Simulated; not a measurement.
**Al: single-point calculation**

System: Al (Fm-3m, 16 atoms in the cell).
Method: DFT, revPBE, plane waves, PAW, no spin polarisation.

The structure derives from a Materials Project entry.

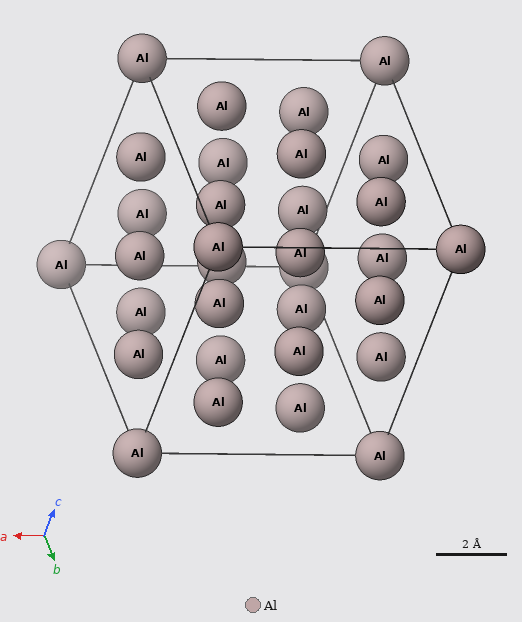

The input geometry (spheres-only view of the cell of the calculation, seen at an oblique angle).

## Key numbers

```json
{"quantity": "outcome", "value": "converged"}
{"quantity": "space group (tolerance 0.01 Å)", "value": "Fm-3m (225)"}
{"quantity": "electrons treated", "value": "48"}
{"quantity": "free energy", "value": "−8633.9986 eV"}
{"quantity": "Fermi energy", "value": "8.066 eV"}
{"quantity": "gap on the k-point mesh", "value": "none (metallic)"}
{"quantity": "pressure", "value": "0.87 GPa"}
{"quantity": "largest force (length of the vector)", "value": "under 0.001 eV/Å"}
{"quantity": "hardware", "value": "4 threads of AMD EPYC (Zen 3), 189 GiB of memory available, shared host"}
{"quantity": "wall time", "value": "13 s (CPU time 49 s)"}
{"quantity": "peak memory", "value": "0.89 GiB"}
```

## Notes

Settings chosen away from the usual ones: hamiltonian.xc set to revpbe (from pbe); crystal.symmetry set to {"detect": false}; basis.ecutwfc removed.

## Input file
```yaml
crystal:
  lattice:
    - [4.0416208963, -4.0416208963, 4.0416208963]
    - [-4.0416208963, -4.0416208963, -4.0416208963]
    - [4.0416208963, 4.0416208963, -4.0416208963]
  atoms:
    - { symbol: Al, position: [0.5, 0.75, 0.75] }
    - { symbol: Al, position: [0.75, 0.75, 0.5] }
    - { symbol: Al, position: [0.75, 0.5, 0.75] }
    - { symbol: Al, position: [0.0, 0.75, 0.25] }
    - { symbol: Al, position: [0.0, 0.5, 0.5] }
    - { symbol: Al, position: [0.0, 0.25, 0.75] }
    - { symbol: Al, position: [0.25, 0.75, 0.0] }
    - { symbol: Al, position: [0.25, 0.5, 0.25] }
    - { symbol: Al, position: [0.25, 0.25, 0.5] }
    - { symbol: Al, position: [0.25, 0.0, 0.75] }
    - { symbol: Al, position: [0.5, 0.5, 0.0] }
    - { symbol: Al, position: [0.5, 0.25, 0.25] }
    - { symbol: Al, position: [0.5, 0.0, 0.5] }
    - { symbol: Al, position: [0.75, 0.25, 0.0] }
    - { symbol: Al, position: [0.75, 0.0, 0.25] }
    - { symbol: Al, position: [0.0, 0.0, 0.0] }
  symmetry: { detect: false }
basis:
  xc_grid: 2
kpoints:
  mp_grid: { grid: [5, 5, 5], shift: [0.0, 0.0, 0.0] }
hamiltonian:
  xc: revpbe
scf:
  occupations: { method: gaussian, width: 0.1 }
output:
  forces: true
  eigenvalues: true
  stress: true
```

Command:
```bash
dft run input.yaml --threads 4 --pin off --max-ram 8192MiB --backend cpu --events-out ev --progress --plain --runs-dir out
```

## Log
```
Engine: dft, x86_64-unknown-linux-gnu
Pseudopotentials: kind: paw
Pseudopotential: Al, paw, valence charge 3, recommended cutoff 420 eV (normal), Al.paw
Functional definition: revPBE
  parameter kappa = 1.245
  parameter beta = 0.06672455060314922
  exchange = pbe_x(kappa = kappa, mu = beta*pi^2/3)
  correlation = pbe_c(beta = beta)
Crystal: 16 atoms, lattice volume = 264.075 Å³
Basis set: ecut = 420 eV, 5233 PW (Γ), exchange–correlation on 96×96×96 points (8 copies of the dense FFT grid, shifted against one another)
Bands: 40, of which v1, the nominal top of the filled ones, is band 24 counted from 1 (23 counted from 0)
Symmetry: 1 space group operations
k-points: 63 of 125 (time reversal used)
Non-local potential: Al, projectors of the file, l = 0: 2, l = 1: 2, l = 2: 1
PAW form: soft (Blöchl's): semilocal exchange-correlation on the pseudo side does not see the compensation charge
PAW frozen core: Al, regenerated for the run's functional, and the local potential with it (the file was generated under x = pbe(κ = 0.804, μ = 0.2195149727645171), c = pbe(β = 0.06672455060314922))
PAW one-centre angular grid: Al, 110 points (default); XC on 64 Gauss nodes
Initial density: superposition of atomic densities (neutral atoms: chi_scale 0, normalization atom), corrected by the library's trained network
Initial wavefunctions: pseudopotential atomic-orbital guess
Functional: x = revpbe(κ = 1.245, μ = 0.2195149727645171), c = pbe(β = 0.06672455060314922)
SCF iter   1: F=—  HF=-8633.998317 eV  |F-HF|=—  |Δ(HF+E_count)|=         —  Δρ=1.60e-3  dr2=6.34e-3  ethr=1.77e-3  ⟨swp⟩=6.7  Hψ=11911  notcnv=0  defer=7
preconditioner: auto → Resta (q_TF=auto, 2.053 Å⁻¹)  ε∞=6.5  [insulator: Δε(μ)=0.162 eV  Ē_g=6.770 eV  σ=0.100 eV  W_gap=0.55  n_scr=42 (ndim 8)  ℏωp=15.8 eV  f_vac=0.000  D(μ)=7.37/eV (n_scr^D=54)  ε∞_Penn≈6.5]
SCF iter   2: F=—  HF=-8633.998434 eV  |F-HF|=—  |Δ(HF+E_count)|=   1.17e-4  Δρ=9.70e-4  dr2=2.43e-3  ethr=1.32e-5  ⟨swp⟩=1.7  Hψ=3134  notcnv=0  defer=13
SCF iter   3: F=—  HF=-8633.997936 eV  |F-HF|=—  |Δ(HF+E_count)|=   4.98e-4  Δρ=7.89e-5  dr2=1.79e-5  ethr=5.06e-6  ⟨swp⟩=1.3  Hψ=2464  notcnv=0
automatic band count: iteration 3 solves 37 bands in place of 40: the levels show a gap, and the empty bands left out lie too high to hold charge; the band table lists the bands solved (type scf.n_extra_bands for more)
SCF iter   4: F=—  HF=-8633.998629 eV  |F-HF|=—  |Δ(HF+E_count)|=   6.93e-4  Δρ=8.00e-6  dr2=2.06e-7  ethr=3.72e-8  ⟨swp⟩=1.9  Hψ=2919  notcnv=0
iter 5 did not close the SCF: its close was put off for the readings that it lacked (scf_convergence_deferred on its scf_iter line)
SCF iter   5: F=-8633.998629 eV  HF=-8633.998629 eV  |F-HF|=2.66e-9  |Δ(HF+E_count)|=   1.65e-7  Δρ=2.94e-6  dr2=1.45e-8  ethr=4.29e-10  ⟨swp⟩=2.9  Hψ=3605  notcnv=0
SCF iter   6: F=-8633.998629 eV  HF=-8633.998629 eV  |F-HF|=3.29e-10  |Δ(HF+E_count)|=   3.95e-9  Δρ=3.79e-7  dr2=6.10e-10  ethr=3.01e-11  ⟨swp⟩=5.2  Hψ=8738  notcnv=0
SCF 1 converged in 6 iterations: F = -8633.998629 eV  dr2 = 6.10e-10
  greatest PAW one-centre occupation: 0.440 electrons in one spin orbital (limit 2), on the Al atom at site 2 (counted from 0), in its partial waves of l = 0
```

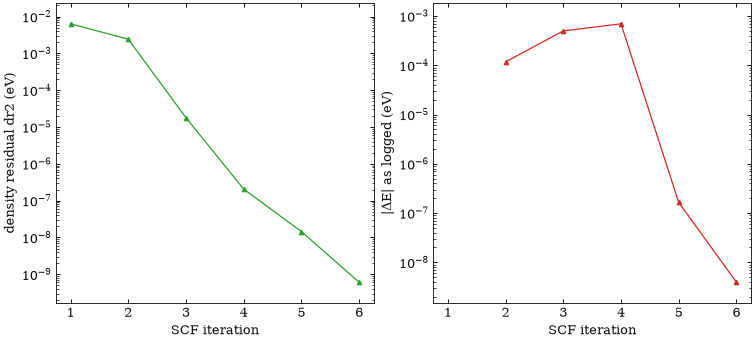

Convergence of the self-consistent field: density residual dr2 and size of the energy change against the SCF iteration. The residual falls at every step.

```
SCF converged after 6 iterations
Free energy (F): -8633.998629 eV
Harris-Foulkes:  -8633.998629 eV  (|F-HF|=3.29e-10)
Internal energy: -8633.961781 eV  (E = F + TS)
E sigma→0 (E₀):  -8633.980205 eV
Entropy (-TS):   -0.036848 eV (-2.303 meV/atom)
Fermi energy:    8.065501 eV
--- Per-component energies (eV) ---
  E_band       = 172.643132
  E_kinetic    = 364.425979
  E_local      = 162.014287  (includes V_loc(G=0)·N_el)
  E_nonlocal   = 159.962723
  E_hartree    = 1.732431
  E_xc         = -636.875852
  E_vxc        = -461.963192  (∫ρ·V_xc dr)
  E_paw        = -7508.862442  (= ΣΔE_a)
  E_vpaw       = -55.261540  (= ΣTr[D̂ρ^β])
  E_aug_tail   = -0.000026  (compensation charges beyond the density's cutoff)
  E_ewald      = -1176.129105
  E_core_change = -0.229776  (= ΣΔE_core)
  E_smearing   = -0.036848  (= −TS)
  E_closure    = 0.000000  (closes the sum)
  Σ components = -8633.998629   (vs F -8633.998629, Δ=0.00e0)
--- Forces (eV/Å), atoms counted from 1 ---
  atom   1  Al     0.00000138     0.00000524     0.00000461
  atom   2  Al     0.00000277     0.00000183     0.00000231
  atom   3  Al    -0.00000146     0.00000130    -0.00000276
  atom   4  Al    -0.00000137     0.00000112     0.00000037
  atom   5  Al     0.00000295    -0.00000139    -0.00000315
  atom   6  Al     0.00000117    -0.00000525    -0.00000036
  atom   7  Al    -0.00000280     0.00000315     0.00000406
  atom   8  Al     0.00000145    -0.00000034    -0.00000021
  atom   9  Al     0.00000442    -0.00000184    -0.00000405
  atom  10  Al    -0.00000279    -0.00000128     0.00000022
  atom  11  Al    -0.00000291    -0.00000160     0.00000406
  atom  12  Al    -0.00000117    -0.00000114    -0.00000462
  atom  13  Al    -0.00000118     0.00000139    -0.00000408
  atom  14  Al    -0.00000443    -0.00000315    -0.00000232
  atom  15  Al     0.00000278     0.00000037     0.00000276
  atom  16  Al     0.00000120     0.00000159     0.00000313
  max |Σ_I F_I| component: 2.14e-8 eV/Å
--- Stress (GPa, compression-positive) ---
        0.874603       0.000000      -0.000000
        0.000000       0.874603       0.000000
       -0.000000       0.000000       0.874603
  P = ⅓ Tr σ = 0.8746 GPa (8.746 kbar)
--- Band table (eV; the first three rows and the last of 63) ---
  k-point 0: bands = ["-3.1091", "1.3501", "1.3501", "1.3501", "1.3501", "1.3501", "1.3501", "1.3501", "1.3501", "1.3501", "1.3501", "1.3501", "1.3501", "5.0888", "5.0888", "5.0888", "6.4326", "6.4326", "6.4326", "9.2473", "9.2473", "9.2473", "9.2473", "9.2473", "9.2473", "9.2473", "9.2473", "9.2473", "9.2473", "9.2473", "9.2473", "10.7943", "10.7943", "10.7943", "10.7943", "10.7943", "10.7943"]
  k-point 1: bands = ["-2.9280", "-0.2389", "0.6461", "0.6461", "0.6461", "0.6461", "1.5249", "1.5249", "2.3987", "2.3987", "2.3987", "2.3987", "3.2660", "4.0718", "4.0718", "5.2546", "6.6061", "7.4821", "7.4821", "7.4821", "7.4821", "7.7474", "7.7756", "7.7756", "9.1647", "9.1647", "9.1647", "9.1647", "9.2723", "9.4142", "9.4142", "10.7832", "10.9475", "10.9475", "11.0820", "11.2012", "11.2012"]
  k-point 2: bands = ["-2.3860", "-1.4874", "0.2927", "0.2927", "0.2927", "0.2927", "2.0469", "2.0469", "2.9073", "2.9073", "3.7776", "3.7776", "3.7776", "3.7776", "5.4813", "5.5101", "5.5101", "5.5101", "5.5101", "5.7522", "6.5827", "7.0738", "8.0767", "8.1209", "8.8914", "8.8914", "8.8914", "8.8914", "9.8985", "9.8985", "9.9149", "9.9149", "10.7490", "10.7490", "11.3354", "11.3354", "12.2657"]
  k-point 62: bands = ["-2.5664", "-0.7726", "-0.7726", "0.1159", "0.9978", "0.9978", "1.8752", "1.8752", "2.7339", "2.7437", "2.7437", "3.6078", "4.4131", "4.4131", "4.4636", "4.4636", "5.3393", "6.1347", "6.1347", "7.0364", "7.0364", "7.8164", "7.8164", "8.0953", "8.0953", "8.7274", "9.4942", "9.4942", "9.5232", "9.5232", "9.7387", "9.8591", "9.8591", "11.1302", "11.1672", "11.1672", "11.4885"]
```
